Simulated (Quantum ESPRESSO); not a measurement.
# NaF (Villiaumite): heat capacity C_V against temperature, fitted and tested on a withheld row

System: NaF (Villiaumite), 1 Na and 1 F in the cell, space group Fm-3m. Cell as run: a = 3.183, b = 3.183, c = 3.183 Å, angles 60.0, 60.0, 60.0°, 2 atoms. From the study “NaF (Villiaumite): phonons by linear response”.

Method: DFT LDA, scalar-relativistic, plane waves, PseudoDojo norm-conserving pseudopotentials (Quantum ESPRESSO 7.5). Settings shared by all rows: cutoff 97 Ry, 8×8×8 k-mesh, fixed occupations, 4×4×4 q-mesh, acoustic sum rule “simple”, DOS mesh 17×17×17. These are harmonic frequencies at zero temperature: anharmonic shifts and linewidths and thermal expansion are left out.

Harmonic thermodynamic functions per atom, summed over the density of states scaled to three modes an atom; melting is ignored.

Computed values, one withheld:

```csv
temperature (K),heat capacity C_V (J/mol-atom/K)
0,0.00
50,2.45
100,10.55
200,19.39
300,22.21
400,23.35
500,23.90
600,24.22
700,?
800,24.53
900,24.62
1000,24.68
```

Choose a law, fit it, and give the withheld heat capacity C_V (temperature = 700 K).

**Law.** At high temperature the harmonic heat capacity approaches 3R as C_V = 3R (1 − Θ²/20T² + b/T⁴), a parabola in 1/T², with Θ the second-moment Debye temperature. Only rows above 0.85 × 3R are used. In symbols, C_V = c0 + c1 w + c2 w², w = 10⁴/T², with heat capacity C_V in J/mol-atom/K.

**Fit.** Least squares on 7 rows gives c0 = 24.9463, c1 = -26.8186 and c2 = 19.7536.

```csv
temperature (K),w,computed,fit,computed − fit
300,0.11111,22.21,22.210,0.000
400,0.0625,23.35,23.347,0.003
500,0.04,23.90,23.905,-0.005
600,0.027778,24.22,24.217,0.003
800,0.015625,24.53,24.532,-0.002
900,0.012346,24.62,24.618,0.002
1000,0.01,24.68,24.680,0.000
```

The intercept, 24.95, stands against 3R = 24.94 J/(mol K). From the linear term, Θ = √(−20 × 10⁴ c1 / c0) = 464 K.

**Prediction.** At temperature = 700 K, w = 0.020408, so the law predicts 24.407 J/mol-atom/K. The computed value is 24.40 J/mol-atom/K, within one unit of its last digit of the prediction. The row lies between fitted rows, so this is an interpolation. The miss is of the size of the rounding of the printed values.

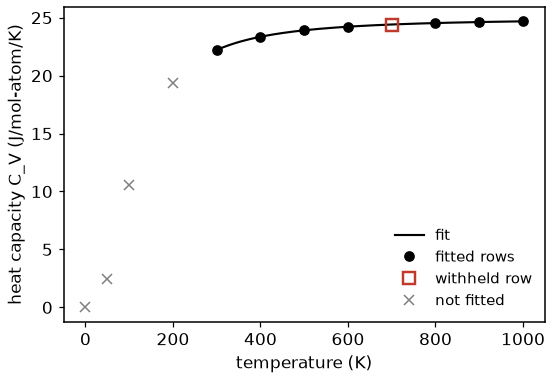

The rows, the fitted law and the withheld row.

Measured cost of this study's runs, whether or not they are used above (LDA, NaF, 2 atoms, k-mesh 8×8×8, cutoff 97 Ry), on shared hosts:

| program | run | q-mesh | hardware | wall time |
| --- | --- | --- | --- | --- |
| Quantum ESPRESSO's pw.x | SCF | – | 4 MPI ranks of Intel Xeon at 2.50GHz (Skylake/Cascade Lake) | 10 s |
| Quantum ESPRESSO's ph.x | phonons by linear response | 4×4×4 | 4 MPI ranks of Intel Xeon at 2.50GHz (Skylake/Cascade Lake) | 48 min |
| Quantum ESPRESSO's matdyn.x | phonon density of states | 4×4×4 | 1 thread of Intel Xeon at 2.50GHz (Skylake/Cascade Lake) | 12 s |

Each time is that of one step. Some steps read the files of earlier runs, which need not all be listed here.

[Host names and launcher messages were left out of these logs when they were recorded.]

[Logs are printed without paths, hosts, clocks, repeated set-up lines and the standing remarks that a program may print on its own settings, such as how far it seeks lower states.]

[Hosts, paths, dates, database ids (printed as entryN), source tags and the programs' standing remarks are cut or masked in the printed files.]
